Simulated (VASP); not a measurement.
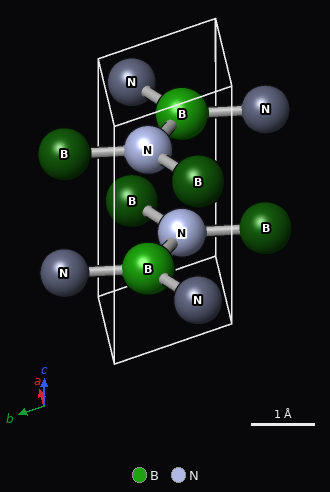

*The structure as given in the input (ball-and-stick view of the cell of the calculation, seen at an oblique angle; neighbours outside the cell are drawn fainter).*

Near neighbours in the crystal (not all of them lie inside the picture): B has 3 N at 1.35 Å; N has 3 B at 1.35 Å.

# Run report: BN, dielectric calculation (part 1 of 2)

- system: BN (P6₃/mmc, 4 atoms in the cell)
- method: Kohn-Sham DFT of a periodic cell, PBE with D3(BJ), VASP PAW PBE potentials, recommended, no spin polarisation (VASP 6.6.1)

The structure derives from an entry of the Crystallography Open Database.

### INCAR
```
ALGO = Fast
EDIFF = 1E-7
ENCUT = 200
GGA = PE
ISIF = 2
ISMEAR = 0
IVDW = 12
KPAR = 4
LASPH = T
LCHARG = F
LEPSILON = T
LREAL = F
LWAVE = F
NELM = 80
PREC = Accurate
SIGMA = 0.02
```

### KPOINTS
```
k-points
0
Gamma
  15 15 6
```

### POSCAR
```
BN                                      
1.0
    2.3362203200     -0.0000000000     -0.0000000000
   -1.1681101600      2.0232261422      0.0000000000
   -0.0000000000      0.0000000000      4.3008995553
  B               N             
     2     2
Direct
     0.3333333300000021    0.6666666699999979    0.2500000000000000
     0.6666666699999979    0.3333333300000021    0.7500000000000000
     0.3333333300000021    0.6666666699999979    0.7500000000000000
     0.6666666699999979    0.3333333300000021    0.2500000000000000
```

Hardware: 4 threads of Intel Xeon @ 2.50GHz (Skylake/Cascade Lake), 64 GiB of memory available, shared host.

Launched with:
```bash
cat potpaw_PBE.64/B/POTCAR potpaw_PBE.64/N/POTCAR > POTCAR
mpirun -np 4 vasp_std > vasp.out
```

### OSZICAR
```
N       E                     dE             d eps       ncg     rms          rms(c)
DAV:   1     0.111793056877E+01    0.11179E+01   -0.51393E+03  2948   0.612E+02
DAV:   2    -0.306392478515E+02   -0.31757E+02   -0.29352E+02  3372   0.143E+02
DAV:   3    -0.312616418468E+02   -0.62239E+00   -0.62028E+00  3164   0.176E+01
DAV:   4    -0.312636471862E+02   -0.20053E-02   -0.20050E-02  2988   0.103E+00
DAV:   5    -0.312636615375E+02   -0.14351E-04   -0.14350E-04  3124   0.672E-02    0.168E+01
RMM:   6    -0.298182123588E+02    0.14454E+01   -0.14232E+00  2603   0.932E+00    0.104E+01
RMM:   7    -0.294526987463E+02    0.36551E+00   -0.12056E+00  2705   0.878E+00    0.270E+00
RMM:   8    -0.294339488796E+02    0.18750E-01   -0.83450E-02  2768   0.251E+00    0.181E-01
RMM:   9    -0.294337280547E+02    0.22082E-03   -0.44566E-03  2968   0.526E-01    0.102E-01
RMM:  10    -0.294337222578E+02    0.57969E-05   -0.70502E-04  2986   0.191E-01    0.290E-02
[... 66 further cycles ...]
RMM:   8    -0.290801395149E+00   -0.38627E-07   -0.10619E-07  8527   0.433E-04    0.528E-05
 Linear response to external field, progress :
  Direction:   3
       N       E                     dE             d eps       ncg     rms          rms(c)
RMM:   1    -0.442664360678E+00   -0.44266E+00   -0.24123E+00  4597   0.275E+00
RMM:   2    -0.448891506317E+00   -0.62271E-02   -0.86568E-03  4123   0.284E-01    0.731E-01
RMM:   3    -0.447175667396E+00    0.17158E-02   -0.34066E-03  3964   0.463E-01    0.420E-01
RMM:   4    -0.460064825165E+00   -0.12889E-01   -0.50535E-03  3896   0.598E-01    0.911E-02
RMM:   5    -0.464101424665E+00   -0.40366E-02   -0.15554E-04  4078   0.103E-01    0.116E-02
RMM:   6    -0.463652099627E+00    0.44933E-03   -0.26775E-06  4290   0.126E-02    0.200E-03
RMM:   7    -0.463686513884E+00   -0.34414E-04   -0.72910E-08  4065   0.225E-03    0.286E-04
RMM:   8    -0.463682002599E+00    0.45113E-05   -0.41533E-09  3423   0.420E-04    0.747E-05
RMM:   9    -0.463682220300E+00   -0.21770E-06   -0.32309E-10  1922   0.139E-04    0.733E-06
```

### Parts of OUTCAR
```
EDIFF = 1E-7
   ENCUT = 200
   GGA = PE
   ISIF = 2
   ISMEAR = 0
   IVDW = 12
   LASPH = T
   LEPSILON = T
   LREAL = F
   NELM = 80
   PREC = Accurate
 IVDW          = 12
 VDW_S6        =  1.00000000  s6, scaling of the dipole-dipole dispersion
 VDW_S8        =  0.78750002  s8, scaling of the dipole-quadrupole dispersion
 VDW_A1        =  0.42890000  a1, scaling of the critical radii
 VDW_A2        =  4.44070005  a2, offset of the critical radii
 VDW_RADIUS    = 50.20216178  two-body interaction cutoff (in Angstroms)
 VDW_CNRADIUS  = 21.16708996  CN, coordination number cutoff (in Angstroms)

 ion  position               nearest neighbor table
   1  0.333  0.667  0.250-   4 1.35   4 1.35   4 1.35
   2  0.667  0.333  0.750-   3 1.35   3 1.35   3 1.35
   3  0.333  0.667  0.750-   2 1.35   2 1.35   2 1.35
   4  0.667  0.333  0.250-   1 1.35   1 1.35   1 1.35

  LATTYP: Found a hexagonal cell.
 ALAT       =     2.3362203200
 C/A-ratio  =     1.8409648775

  Lattice vectors:

 A1 = (   2.3362203200,   0.0000000000,   0.0000000000)
 A2 = (  -1.1681101600,   2.0232261422,   0.0000000000)
 A3 = (   0.0000000000,   0.0000000000,   4.3008995553)

Analysis of symmetry for initial positions (statically):
=====================================================================
 Subroutine PRICEL returns:
 Original cell was already a primitive cell.

 Routine SETGRP: Setting up the symmetry group for a
 hexagonal supercell.

 Subroutine GETGRP returns: Found 24 space group operations
 (whereof 12 operations were pure point group operations)
 out of a pool of 24 trial point group operations.

The static configuration has the point symmetry D_3d.
 The point group associated with its full space group is D_6h.

Analysis of symmetry for dynamics (positions and initial velocities):
=====================================================================
 Subroutine PRICEL returns:
 Original cell was already a primitive cell.

 Routine SETGRP: Setting up the symmetry group for a
 hexagonal supercell.

 Subroutine GETGRP returns: Found 24 space group operations
 (whereof 12 operations were pure point group operations)
 out of a pool of 24 trial point group operations.

The dynamic configuration has the point symmetry D_3d.
 The point group associated with its full space group is D_6h.

 Subroutine INISYM returns: Found 24 space group operations
 (whereof 12 operations are pure point group operations),
 and found     1 'primitive' translations

----------------------------------------------------------------------------------------

                                     Primitive cell

  volume of cell :      20.3291

  direct lattice vectors                    reciprocal lattice vectors
     2.336220320  0.000000000  0.000000000     0.428041821  0.247130061  0.000000000
    -1.168110160  2.023226142  0.000000000     0.000000000  0.494260122  0.000000000
     0.000000000  0.000000000  4.300899555     0.000000000  0.000000000  0.232509499

  length of vectors
     2.336220320  2.336220317  4.300899555     0.494260121  0.494260122  0.232509499

  position of ions in fractional coordinates (direct lattice)
     0.333333330  0.666666670  0.250000000
     0.666666670  0.333333330  0.750000000
     0.333333330  0.666666670  0.750000000
     0.666666670  0.333333330  0.250000000

  ion indices of the primitive-cell ions
   primitive index   ion index
                 1           1
                 2           2
                 3           3
                 4           4

----------------------------------------------------------------------------------------

 KPOINTS: k-points

Automatic generation of k-mesh.
 Grid dimensions read from file:
 generate k-points for:   15   15    6

 Generating k-lattice:

  Cartesian coordinates                     Fractional coordinates (reciprocal lattice)
     0.028536121  0.016475337  0.000000000     0.066666667  0.000000000  0.000000000
     0.000000000  0.032950675  0.000000000     0.000000000  0.066666667  0.000000000
     0.000000000  0.000000000  0.038751583     0.000000000  0.000000000  0.166666667

  Length of vectors
     0.032950675  0.032950675  0.038751583

  Shift w.r.t. Gamma in fractional coordinates (k-lattice)
     0.000000000  0.000000000  0.000000000

 Subroutine IBZKPT returns following result:
 ===========================================

 Found    108 irreducible k-points:

 Following reciprocal coordinates:
            Coordinates               Weight
  0.000000  0.000000  0.000000      1.000000
  0.066667  0.000000  0.000000      6.000000
  0.133333 -0.000000  0.000000      6.000000
  0.200000  0.000000  0.000000      6.000000
  0.266667 -0.000000  0.000000      6.000000
  0.333333 -0.000000  0.000000      6.000000
  0.400000 -0.000000  0.000000      6.000000
  0.466667  0.000000  0.000000      6.000000
  0.066667  0.066667  0.000000      6.000000
  0.133333  0.066667  0.000000     12.000000
  0.200000  0.066667  0.000000     12.000000
  0.266667  0.066667  0.000000     12.000000
  0.333333  0.066667  0.000000     12.000000
  0.400000  0.066667  0.000000     12.000000
  0.466667  0.066667  0.000000      6.000000
  0.133333  0.133333  0.000000      6.000000
  0.200000  0.133333  0.000000     12.000000
  0.266667  0.133333  0.000000     12.000000
  0.333333  0.133333  0.000000     12.000000
  0.400000  0.133333  0.000000     12.000000
  0.200000  0.200000  0.000000      6.000000
  0.266667  0.200000  0.000000     12.000000
  0.333333  0.200000  0.000000     12.000000
  0.400000  0.200000  0.000000      6.000000
 [... further k-points ...]
   k-points           NKPTS =    108   k-points in BZ     NKDIM =    108   number of bands    NBANDS=     12
   number of dos      NEDOS =    301   number of ions     NIONS =      4
   total plane-waves  NPLWV =   2880
   dimension x,y,z NGX =    12 NGY =   12 NGZ =   20
   dimension x,y,z NGXF=    24 NGYF=   24 NGZF=   40
   ions per type =               2   2
   NGX,Y,Z   is equivalent  to a cutoff of   8.54,  8.54,  7.73 a.u.
   NGXF,Y,Z  is equivalent  to a cutoff of  17.08, 17.08, 15.46 a.u.
 SYSTEM =  unknown system
   PREC   = accura    normal or accurate (medium, high low for compatibility)
   ISTART =      0    job   : 0-new  1-cont  2-samecut
   ICHARG =      2    charge: 1-file 2-atom 10-const
   ISPIN  =      1    spin polarized calculation?
   LNONCOLLINEAR =      F non collinear calculations
   LSORBIT =      F    spin-orbit coupling
   LASPH  =      T    aspherical Exc in radial PAW
   ENCUT  =  200.0 eV  14.70 Ry    3.83 a.u.   2.69  2.69  4.96*2*pi/ulx,y,z
   NELM   =     80;   NELMIN=  2; NELMDL= -5     # of ELM steps
   EDIFF  = 0.1E-06   stopping-criterion for ELM
   LREAL  =      F    real-space projection
   EDIFFG = 0.1E-05   stopping-criterion for IOM
   NSW    =      0    number of steps for IOM
   IBRION =     -1    ionic relax: 0-MD 1-quasi-New 2-CG
   NFREE  =      0    steps in history (QN), initial steepest desc. (CG)
   ISIF   =      2    stress and relaxation
   ISYM   =      2    0-nonsym 1-usesym 2-fastsym
   POTIM  = 0.5000    time-step for ionic-motion
   TEBEG  =    0.0;   TEEND  =   0.0 temperature during run
   PSTRESS=    0.0 pullay stress
   NELECT =      16.0000    total number of electrons
   NUPDOWN=      -1.0000    fix difference up-down
   EMIN   =  10.00;   EMAX   =-10.00  energy-range for DOS
   EFERMI =   0.00;   METHOD = LEGACY
   ISMEAR =     0;   SIGMA  =   0.02  broadening in eV -4-tet -1-fermi 0-gaus
   EFERMI_NEDOS =   21; number of points for ismear=-14 and -15
   IALGO  =     68    algorithm
   IMIX   =      4    mixing-type and parameters
     AMIX     =   0.40;   BMIX     =  1.00
     AMIX_MAG =   1.60;   BMIX_MAG =  1.00
  volume/ion in A,a.u.               =       5.08        34.30
  Fermi-wavevector in a.u.,A,eV,Ry     =   1.511503  2.856326 31.084428  2.284641
  Thomas-Fermi vector in A             =   2.621551
   LORBIT       =      0    0 simple, 1 ext, 2 COOP (PROOUT), +10 PAW based schemes
   GGA     = PE    functional components
   LHFCALC =     F    Hartree Fock is set to
   AEXX    =    0.0000 exact exchange contribution
   IVDW    =    12    specifies the selected vdW correction
   LEPSILON=     T    determine dielectric tensor
   LRPA    =     F    only Hartree local field effects (RPA)
 non-spin polarized calculation
 RMM-DIIS sequential band-by-band and
 Gauss-broadening in eV      SIGMA  =   0.02
  energy-cutoff  :      200.00
  volume of cell :       20.33
 maximum number of plane-waves:       136
 NGX is ok and might be reduce to    12
   NGX =  5   NGY =  5   NGZ =  9
```

The VASP run behind this (4 atoms in its input) took 17 s (wall time) on 4 MPI ranks of Intel Xeon Platinum 8259CL (Skylake/Cascade Lake). The machine was shared with other jobs, which can slow a run.
